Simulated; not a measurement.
**Bands by layer and vacuum level of bilayer GeS2**

Wanted: the bands by layer, the work function or ionisation potential, and valence spectra of bilayer GeS2.

Method: DFT, PBEsol, plane-wave PAW, default files, scalar-relativistic.

## (1) The starting structure

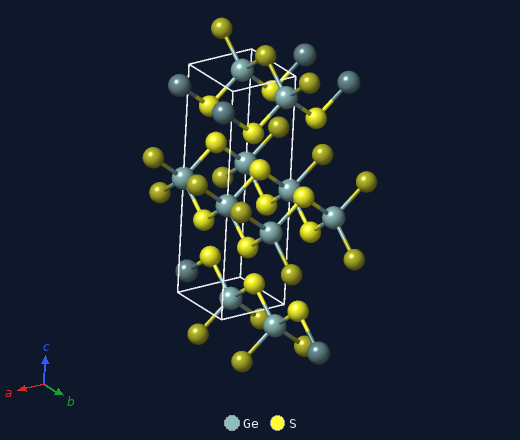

The cell as given, from a free direction (germanium teal, sulfur yellow). 1×2×1 cells are drawn. Some periodic images of atoms are drawn too.

## (2) The crystal that the slab is cut from

The crystal itself, as given and without relaxation, is the reference for what the surface changes.

The input, input.yaml:

```yaml
crystal:
  lattice:
    - [3.48734955, 0.0, 0.0]
    - [0.0, 3.48734955, 0.0]
    - [0.0, 0.0, 11.38042621]
  atoms:
    - { symbol: Ge, position: [0.5, 0.5, 0.0] }
    - { symbol: Ge, position: [0.0, 0.0, 0.5] }
    - { symbol: S, position: [0.5, 0.0, 0.12345634] }
    - { symbol: S, position: [0.5, 0.0, 0.62345634] }
    - { symbol: S, position: [0.0, 0.5, 0.37654366] }
    - { symbol: S, position: [0.0, 0.5, 0.87654366] }
kpoints:
  mp_grid: { grid: [8, 8, 2] }
scf:
  occupations: { method: fermi_dirac, width: 0.02 }
  n_extra_bands: 4
hamiltonian:
  xc: pbesol
  pseudopotentials: { kind: paw }
output:
  forces: true
  stress: true
```

Launch:

```bash
$ dft run input.yaml --threads 2 --pin off --max-ram 4096MiB --backend cpu --events-out ev --progress --plain --runs-dir out
```

Numbers of over 12 decimals in the logs are rounded to 6 here.

Output:

```text
scf.n_extra_bands = 4 over 26 filled bands (N_el = 52.0): the run solves 30 bands
Engine: dft, aarch64-unknown-linux-gnu
Pseudopotentials: kind: paw
Pseudopotential: Ge, paw, valence charge 14, recommended cutoff 420 eV (normal), Ge.paw
Pseudopotential: S, paw, valence charge 6, recommended cutoff 420 eV (normal), S.paw
Functional definition: PBEsol
  exchange = pbesol_x
  correlation = pbesol_c
Crystal: 6 atoms, lattice volume = 138.404 Å³
Basis set: ecut = 420 eV, 2667 PW (Γ), exchange–correlation on 48×48×160 points (8 copies of the dense FFT grid, shifted against one another)
Bands: 30, of which v1, the nominal top of the filled ones, is band 26 counted from 1 (25 counted from 0)
Symmetry: 16 space group operations
Space group: P42/nmc (ITA 137), of the structure as read, at distance tolerance 5.2e-5 Å
k-points: 30 of 128
Non-local potential: Ge, projectors of the file, l = 0: 2, l = 1: 2, l = 2: 3, l = 3: 1
Non-local potential: S, projectors of the file, l = 0: 2, l = 1: 2, l = 2: 2
PAW form: soft (Blöchl's): semilocal exchange-correlation on the pseudo side does not see the compensation charge
PAW frozen core: Ge, regenerated for the run's functional, and the local potential with it (the file was generated under x = pbe(κ = 0.804, μ = 0.219515), c = pbe(β = 0.066725))
PAW frozen core: S, regenerated for the run's functional, and the local potential with it (the file was generated under x = pbe(κ = 0.804, μ = 0.219515), c = pbe(β = 0.066725))
PAW one-centre angular grid: Ge, 590 points (default); XC on 64 Gauss nodes
PAW one-centre angular grid: S, 110 points (default); XC on 64 Gauss nodes
Initial density: superposition of atomic densities (neutral atoms: chi_scale 0, normalization atom), corrected by the library's trained network
Initial wavefunctions: pseudopotential atomic-orbital guess
Functional: x = pbesol(κ = 0.804, μ = 0.123457), c = pbesol(β = 0.046)
SCF iter   1: F=—  HF=-12048.351219 eV  |F-HF|=—  |Δ(HF+E_count)|=         —  Δρ=3.77e-3  dr2=3.18e-2  ethr=1.77e-3  ⟨swp⟩=6.3  Hψ=3987  notcnv=0
preconditioner: auto → Resta (q_TF=auto, 2.318 Å⁻¹)  ε∞=5.0  [insulator: Δε(μ)=0.987 eV  Ē_g=8.926 eV  σ=0.020 eV  W_gap=1.00  n_scr=28 (ndim 8)  ℏωp=17.9 eV  f_vac=0.026  D(μ)=0.00/eV (n_scr^D=0)  ε∞_Penn≈5.0]
SCF iter   2: F=—  HF=-12048.341856 eV  |F-HF|=—  |Δ(HF+E_count)|=   9.36e-3  Δρ=1.65e-3  dr2=4.80e-3  ethr=6.12e-5  ⟨swp⟩=2.6  Hψ=1571  notcnv=0
SCF iter   3: F=—  HF=-12048.341273 eV  |F-HF|=—  |Δ(HF+E_count)|=   5.83e-4  Δρ=4.96e-4  dr2=2.93e-4  ethr=9.24e-6  ⟨swp⟩=2.0  Hψ=1757  notcnv=0
SCF iter   4: F=—  HF=-12048.341213 eV  |F-HF|=—  |Δ(HF+E_count)|=   6.07e-5  Δρ=2.27e-4  dr2=9.35e-5  ethr=5.63e-7  ⟨swp⟩=2.1  Hψ=1481  notcnv=0
SCF iter   5: F=—  HF=-12048.341548 eV  |F-HF|=—  |Δ(HF+E_count)|=   3.36e-4  Δρ=6.92e-5  dr2=7.92e-6  ethr=1.80e-7  ⟨swp⟩=2.0  Hψ=1155  notcnv=0
SCF iter   6: F=—  HF=-12048.341554 eV  |F-HF|=—  |Δ(HF+E_count)|=   5.49e-6  Δρ=1.19e-5  dr2=2.46e-7  ethr=1.52e-8  ⟨swp⟩=2.0  Hψ=1680  notcnv=0
SCF iter   7: F=-12048.341554 eV  HF=-12048.341554 eV  |F-HF|=1.84e-8  |Δ(HF+E_count)|=   5.14e-7  Δρ=3.23e-6  dr2=1.52e-8  ethr=1.92e-10  ⟨swp⟩=4.0  Hψ=3061  notcnv=0
SCF 1 converged in 7 iterations: F = -12048.341554 eV  dr2 = 1.52e-8
  greatest PAW one-centre occupation: 0.998 electrons in one spin orbital (limit 2), on the Ge atom at site 1 (counted from 0), in its partial waves of l = 2
SCF converged after 7 iterations
Free energy (F): -12048.341554 eV
Harris-Foulkes:  -12048.341554 eV  (|F-HF|=1.84e-8)
Internal energy: -12048.341554 eV  (E = F + TS)
E sigma→0 (E₀):  -12048.341554 eV
Fermi energy:    5.654331 eV
--- Per-component energies (eV) ---
  E_band       = -424.496937
  E_kinetic    = 646.310778
  E_local      = -6634.525421  (includes V_loc(G=0)·N_el)
  E_nonlocal   = 960.438557
  E_hartree    = 2866.081052
  E_xc         = -531.531815
  E_vxc        = -475.198504  (∫ρ·V_xc dr)
  E_paw        = -6299.302768  (= ΣΔE_a)
  E_vpaw       = -653.681998  (= ΣTr[D̂ρ^β])
  E_aug_tail   = 0.000525  (compensation charges beyond the density's cutoff)
  E_ewald      = -3057.896131
  E_core_change = 2.083670  (= ΣΔE_core)
  E_smearing   = -0.000000  (= −TS)
  E_closure    = -0.000000  (closes the sum)
  Σ components = -12048.341554   (vs F -12048.341554, Δ=0.00e0)
--- Forces (eV/Å), atoms counted from 1 ---
  atom   1  Ge     0.00000000     0.00000000     0.00000000
  atom   2  Ge     0.00000000     0.00000000    -0.00000000
  atom   3  S      0.00000000     0.00000000     0.15762580
  atom   4  S      0.00000000     0.00000000     0.15762580
  atom   5  S      0.00000000     0.00000000    -0.15762580
  atom   6  S      0.00000000     0.00000000    -0.15762580
  max |Σ_I F_I| component: 1.94e-16 eV/Å
--- Stress (GPa, compression-positive) ---
       -0.480637       0.000000       0.000000
        0.000000      -0.480637       0.000000
        0.000000       0.000000       0.660324
  P = ⅓ Tr σ = -0.1003 GPa (-1.003 kbar)
```

The job ended after 2.7 s (2 threads of Arm Neoverse V2, shared host; peak memory 0.42 GiB; 5.2 s of CPU time).

This step gave:

```
free energy         : -12048.3416 eV
Fermi energy        : 5.654 eV
gap by band count   : 1.030 eV
symmetry operations : 16
pressure            : -0.1003 GPa
```

The largest force, 0.16 eV/Å, shows that the atoms would still move at this level, mesh and basis.

## (3) Relaxation

System of this step: GeS2. The cell holds 6 atoms: 4 S and 2 Ge. Its edges and angles: a = 3.487 Å, b = 3.487 Å, c = 23.500 Å, α = 90.0°, β = 90.0°, γ = 90.0°. It derives from GeS2. How the cell was made: sheets cut from a layered crystal; 2 sheets. Regions: L1, 1 atom (1 S); L2, 1 atom (1 Ge); L3, 1 atom (1 S); rest, 3 atoms (2 S and 1 Ge). Vacuum lies along c.

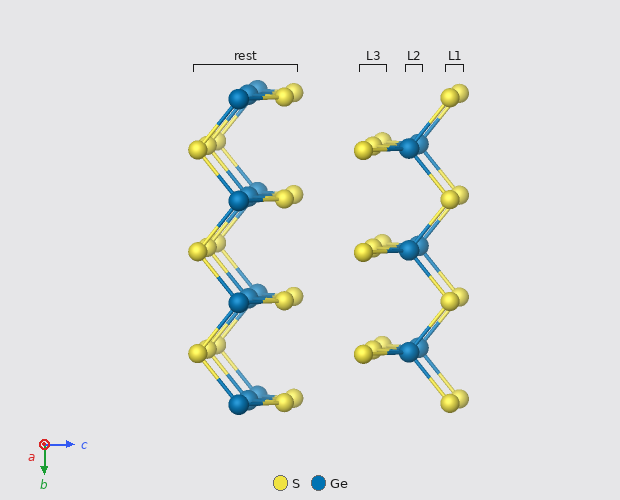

The cell of this step (sulfur yellow, germanium blue). 2×3×1 cells are drawn. Some periodic images of atoms are drawn too.

Levels and vacuum steps follow bond lengths, so the atoms are relaxed first. A dispersion term is on, which sets the spacing of the sheets.

The input, input.yaml:

```yaml
crystal:
  lattice:
    - [3.48734955, 0.0, 0.0]
    - [0.0, 3.48734955, 0.0]
    - [0.0, 0.0, 23.5001846401]
  atoms:
    - { symbol: S, position: [0.5, 0.0, 0.680853571] }
    - { symbol: Ge, position: [0.5, 0.5, 0.621067413] }
    - { symbol: S, position: [0.0, 0.5, 0.561281254] }
    - { symbol: S, position: [0.5, 0.0, 0.438718746] }
    - { symbol: Ge, position: [0.0, 0.0, 0.378932587] }
    - { symbol: S, position: [0.0, 0.5, 0.319146429] }
kpoints:
  mp_grid: { grid: [6, 6, 1] }
scf:
  occupations: { method: fermi_dirac, width: 0.02 }
  n_extra_bands: 8
hamiltonian:
  xc: pbesol
  pseudopotentials: { kind: paw }
  dispersion: d3bj
output:
  forces: true
  write_potential: true
  volumetric_format: []
relax:
  f_tol: 0.03
  max_steps: 45
```

Output:

```text
[...]
Crystal: 6 atoms, lattice volume = 285.800 Å³
Basis set: ecut = 420 eV, 5539 PW (Γ), exchange–correlation on 48×48×320 points (8 copies of the dense FFT grid, shifted against one another)
Bands: 34, of which v1, the nominal top of the filled ones, is band 26 counted from 1 (25 counted from 0)
Symmetry: 8 space group operations
[...]
k-points: 16 of 36
[...]
SCF iter   1: F=—  HF=-12049.382743 eV  |F-HF|=—  |Δ(HF+E_count)|=         —  Δρ=2.57e-3  dr2=3.26e-2  ethr=1.77e-3  ⟨swp⟩=8.1  Hψ=2744  notcnv=0
[...]
SCF iter   6: F=-12049.374742 eV  HF=-12049.374740 eV  |F-HF|=2.53e-6  |Δ(HF+E_count)|=   7.99e-6  Δρ=2.31e-5  dr2=1.39e-6  ethr=4.33e-8  ⟨swp⟩=10.9  Hψ=4761  notcnv=0
SCF 1 converged in 6 iterations: F = -12049.374742 eV  dr2 = 1.39e-6
[...]
relax step   1: F+E_penalty+E_count = -12049.37474233 eV  Δ(F+E_penalty+E_count) = +0.000e0 eV  max|allowed force component| = 1.754e-1 eV/Å  Δτ_max = 0.0000 Å  (6 SCF iters, dr2 threshold 2.25e-5 eV, accepted)
[...]
iter 1 solved again at ethr=4.96e-4 eV; its pass at ethr=3.10e-3 eV (dr2=2.58e-1 eV) is discarded
[...]
SCF iter   6: F=-12049.421638 eV  HF=-12049.421639 eV  |F-HF|=1.08e-7  |Δ(HF+E_count)|=   2.05e-5  Δρ=2.40e-5  dr2=1.62e-6  ethr=3.70e-9  ⟨swp⟩=10.0  Hψ=4388  notcnv=0
SCF 2 converged in 6 iterations: F = -12049.421638 eV  dr2 = 1.62e-6
relax step   2: F+E_penalty+E_count = -12049.42163843 eV  Δ(F+E_penalty+E_count) = -4.690e-2 eV  max|allowed force component| = 4.275e-2 eV/Å  Δτ_max = 0.1949 Å  (6 SCF iters, dr2 threshold 1.92e-6 eV, accepted)
[...]
SCF iter   8: F=-12049.414609 eV  HF=-12049.414609 eV  |F-HF|=2.78e-8  |Δ(HF+E_count)|=   1.86e-7  Δρ=2.43e-6  dr2=1.91e-8  ethr=1.92e-10  ⟨swp⟩=9.8  Hψ=3619  notcnv=0
SCF 3 converged in 8 iterations: F = -12049.414609 eV  dr2 = 1.91e-8
relax step   3: F+E_penalty+E_count = -12049.41460938 eV  Δ(F+E_penalty+E_count) = +7.029e-3 eV  max|allowed force component| = 1.325e-1 eV/Å  Δτ_max = 0.1950 Å  (8 SCF iters, rejected (line search))
SCF iter   1: F=—  HF=-12049.445748 eV  |F-HF|=—  |Δ(HF+E_count)|=         —  Δρ=8.22e-3  dr2=1.03e-1  ethr=1.95e-3  ⟨swp⟩=4.9  Hψ=1638  notcnv=0  defer=6
[...]
SCF iter   8: F=-12049.429049 eV  HF=-12049.429049 eV  |F-HF|=2.49e-8  |Δ(HF+E_count)|=   9.02e-8  Δρ=2.60e-6  dr2=1.57e-8  ethr=1.92e-10  ⟨swp⟩=9.0  Hψ=3717  notcnv=0
SCF 4 converged in 8 iterations: F = -12049.429049 eV  dr2 = 1.57e-8
relax step   4: F+E_penalty+E_count = -12049.42904950 eV  Δ(F+E_penalty+E_count) = -7.411e-3 eV  max|allowed force component| = 7.977e-3 eV/Å  Δτ_max = 0.0770 Å  (8 SCF iters, accepted)
NSCF: frozen V_eff on 16 k-points
the band table was solved once a step of the walk had ended and its energy, with any forces and stress, was formed, with the checks that follow a solve (3056 applications of the Hamiltonian). They found nothing against the state; the energy, forces and stress were not computed again (output.eigenvalues in the input reference)
WARN: The output density's exchange-correlation potential varies sharply where the density is thin. Do not read a vacuum level from v_tot or v_xc, or from such a field of the output density. On a cell that repeats whose density bears no net charge and no dipole along the vacuum's axis use v_es (v_loc + v_h of the components); under efield.dipole_correction with no amplitude use v_es + v_field, which holds any externa [...]
SCF converged after 8 iterations
Free energy (F): -12049.429049 eV
[...]
Internal energy: -12049.429049 eV  (E = F + TS)
E sigma→0 (E₀):  -12049.429049 eV
Fermi energy:    0.193436 eV
[...]
--- Forces (eV/Å), atoms counted from 1 ---
  atom   1  S      0.00000000     0.00000000    -0.00236469
  atom   2  Ge     0.00000000     0.00000000    -0.00635656
  atom   3  S      0.00000000     0.00000000    -0.00797682
  atom   4  S      0.00000000     0.00000000     0.00797682
  atom   5  Ge     0.00000000     0.00000000     0.00635656
  atom   6  S      0.00000000     0.00000000     0.00236469
  max |Σ_I F_I| component: 5.05e-29 eV/Å
--- Band table (eV; the first three rows and the last of 16) ---
  k-point 0: bands = [... 22 lower, -1.2483, -0.9137, -0.7681, -0.5876, 0.7788, 1.2193, 1.4915, 1.5865, ... 4 higher]
  k-point 1: bands = [... 22 lower, -1.8744, -1.1881, -0.7975, -0.6942, 1.0990, 1.5776, 2.8646, 3.0511, ... 4 higher]
  k-point 2: bands = [... 22 lower, -2.5438, -1.6441, -0.5457, -0.5253, 1.0392, 1.6223, 3.5307, 3.7692, ... 4 higher]
  k-point 15: bands = [... 22 lower, -3.4487, -3.4487, -2.3009, -2.3009, 1.5261, 1.5261, 2.2211, 2.2211, ... 4 higher]
--- Relaxed structure (4 steps of the walk, 3 accepted, 0 SCFs on fresh bases) ---
  F+E_penalty+E_count = -12049.42904950 eV   max|allowed force component| = 7.977e-3 eV/Å
  atoms:
    - { symbol: S, position: [0.500000, 0.0, 0.669980] }
    - { symbol: Ge, position: [0.500000, 0.500000, 0.609988] }
    - { symbol: S, position: [0.0, 0.500000, 0.549938] }
    - { symbol: S, position: [0.500000, 0.0, 0.450062] }
    - { symbol: Ge, position: [0.0, 0.0, 0.390012] }
    - { symbol: S, position: [0.0, 0.500000, 0.330020] }
```

Elapsed: 14 s, on 2 threads; peak memory 0.55 GiB; 27 s of CPU time.

Step by step:

| step | energy less that of the first step (eV) | largest force component (eV/Å) |
| --- | --- | --- |
| 1 | 0.0000 | 0.1754 |
| 2 | -0.0469 | 0.0428 |
| 3 | -0.0399 | 0.1325 |
| 4 | -0.0543 | 0.0080 |

Relaxation step 3 was tried and not accepted.

Forces are held to the 8 operations that the run works with; a distortion that breaks them can't arise in this run.

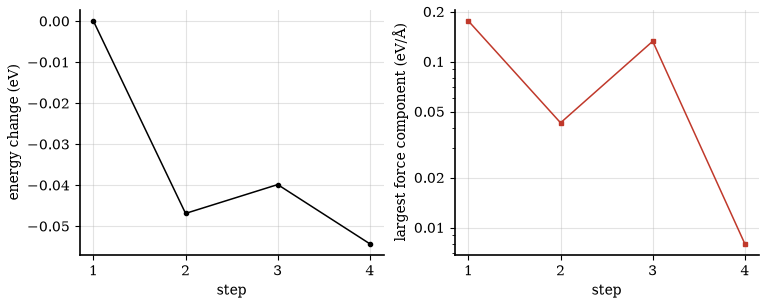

Energy and largest force along the relaxation.

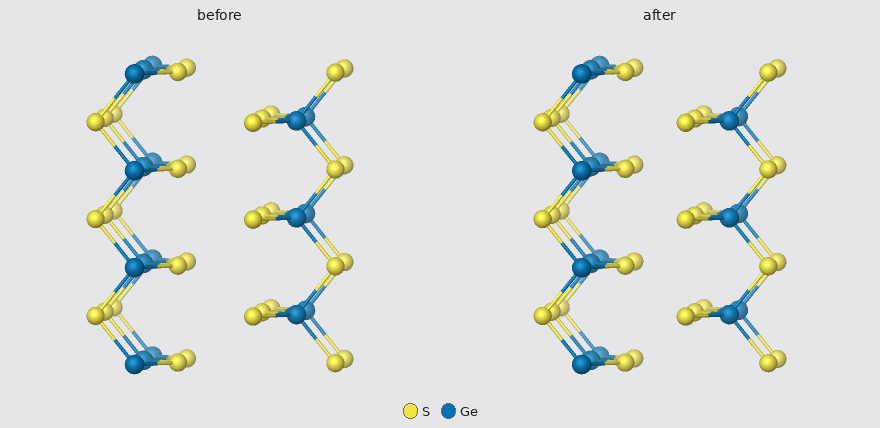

The structure before and after the relaxation, drawn at the same scale.

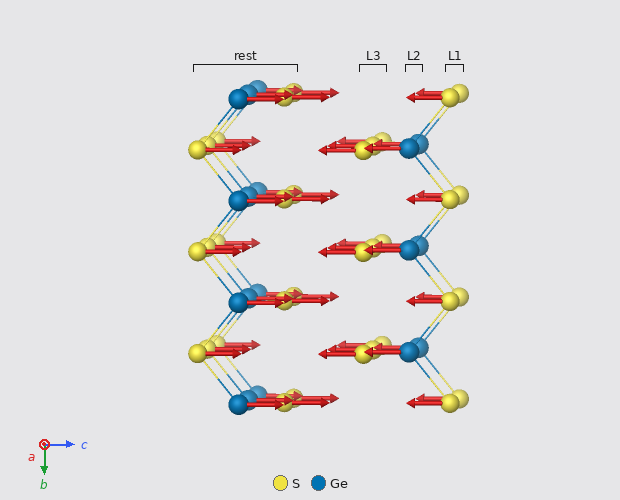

Displacements in the relaxation, exaggerated; the longest in the cell stands for 0.27 Å. 2×3×1 cells are drawn. Some periodic images of atoms are drawn too.

The atoms that moved most (Å):

| atom | dx | dy | dz | length |
| --- | --- | --- | --- | --- |
| S4 | 0.000 | 0.000 | 0.267 | 0.267 |
| S3 | 0.000 | 0.000 | -0.267 | 0.267 |
| Ge2 | 0.000 | 0.000 | -0.260 | 0.260 |
| Ge5 | 0.000 | 0.000 | 0.260 | 0.260 |
| S1 | 0.000 | 0.000 | -0.256 | 0.256 |
| S6 | 0.000 | 0.000 | 0.256 | 0.256 |

Final coordinates:

```xyz
6
Lattice="3.4873 0.0000 0.0000 0.0000 3.4873 0.0000 0.0000 0.0000 23.5002" Properties=species:S:1:pos:R:3
S     1.7437    0.0000   15.7446
Ge    1.7437    1.7437   14.3348
S     0.0000    1.7437   12.9236
S     1.7437    0.0000   10.5766
Ge    0.0000    0.0000    9.1654
S     0.0000    1.7437    7.7555
```

A gap read on the k-mesh alone can miss the band edges.

Numbers from this step:

```
free energy                                                         : -12049.4290 eV
Fermi energy                                                        : 0.1934 eV
symmetry operations                                                 : 8
gap on the k-mesh                                                   : 1.195 eV
ionisation potential, upper face                                    : 5.662 eV
upper vacuum level less the lowest empty level (Kohn–Sham affinity) : 4.467 eV
ionisation potential, lower face                                    : 5.662 eV
```

The relaxation ends 9.1 meV an atom lower, with a largest force component of 0.0080 eV/Å.

(Continued in part 2 of 3.)

[Logs are printed without paths, hosts, clocks, repeated set-up lines and the standing remarks that a program may print on its own settings, such as how far it seeks lower states.]

[Hosts, paths, dates, database ids (printed as entryN), source tags and the programs' standing remarks are cut or masked in the printed files.]

[Maps of the electrostatic potential energy from the program leave out the sawtooth potential of an applied field or a dipole correction, so their vacuum need not be flat; work functions include it.]
